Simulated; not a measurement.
# Relaxation around Te on the F site in CaF₂

Te on the F site in CaF₂, a crystal with space group Fm3̄m: neutral, in a supercell of 81 atoms whose total spin moment was set to 1 μB. The atoms were relaxed with PBEsol.

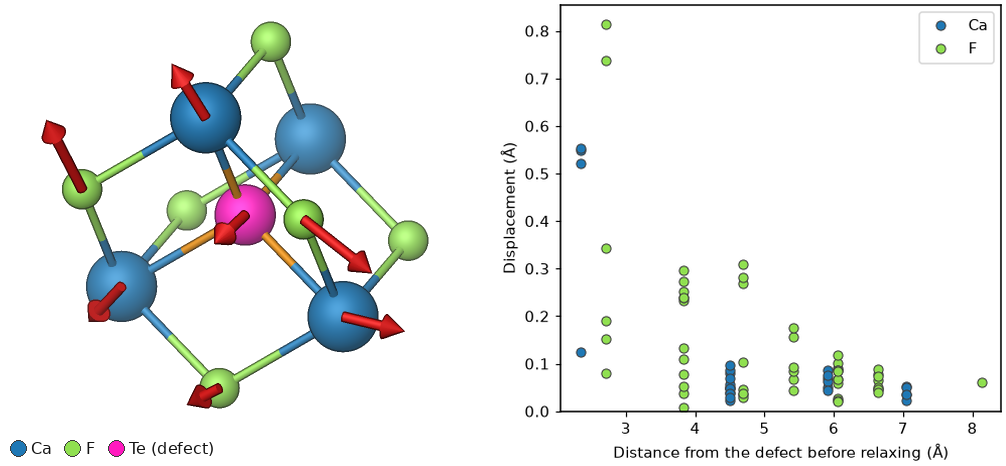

Left: the surroundings of the defect before relaxing, with arrows 2 times as long as the displacements. Right: how far each other atom moves.

The nearest neighbours of the Te atom are four Ca. Their distance from it grows from 2.35 to 2.79 Å on average. They don't all do so alike: afterwards they lie between 2.73 and 2.94 Å away. Four F from farther out come as near as that, 2.66–3.02 Å away. Te itself leaves the site's centre by 0.48 Å. The largest displacement of another atom is 0.81 Å; beyond 5.7 Å, half the shortest distance between a defect and its periodic image, no atom moves by more than 0.12 Å.

Measured cost: 14 min on 4 threads of Arm Neoverse V1, shared host (relaxation of atoms, PBEsol, spin-polarised, Ca27TeF53, 81 atoms, k-mesh 1×1×1, cutoff 420 eV).
